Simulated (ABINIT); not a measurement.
# Lattice vibrations of Li along high-symmetry lines

Lithium (Li) in the cubic space group Im3̄m, a = 3.439 Å. The phonons were computed with PBE in ABINIT from force constants that density-functional perturbation theory gave on 6 × 6 × 6 wavevectors (a plane-wave cutoff of 898 eV and 12 × 12 × 12 k-points), at the computed lattice constants. The density of states beside it is slightly smoothed.

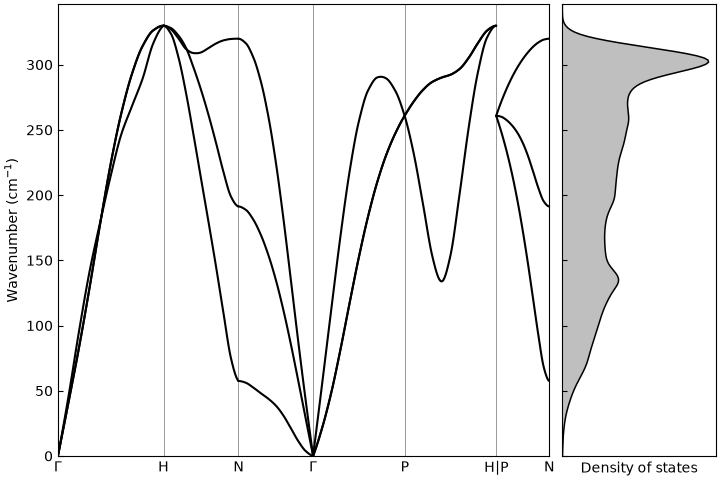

The highest frequency on these lines is 330 cm⁻¹, at H. The density of states peaks near 302 cm⁻¹; half of all modes lie below 228 cm⁻¹. Along Γ–P, for example, the two lowest branches coincide: they are the transverse acoustic pair, which reaches 261 cm⁻¹ at P. With these modes the heat capacity at 300 K is 91 % of the Dulong–Petit value.

| point | frequencies (cm⁻¹) |
| --- | --- |
| Γ | 0.0 (3×) |
| H | 330 (3×) |
| N | 57.5, 191, 320 |
| P | 261 (3×) |

Wall times in the study that this comes from, which may hold more runs than are used here (ABINIT, PBE, Li, 1 atom, k-mesh 12×12×12, cutoff 33 Ha), on shared hosts:

| run | q-mesh | hardware | wall time |
| --- | --- | --- | --- |
| single point | – | 8 MPI ranks of Arm Neoverse V2 | 2.6 s |
| phonons by linear response | 6×6×6 | 8 MPI ranks of Arm Neoverse V2 | 10 min |
| phonon dispersion | 6×6×6 | 1 thread of Arm Neoverse V2 | 0.56 s |

Each time is that of one step. Some steps read the files of earlier runs, which need not all be listed here.
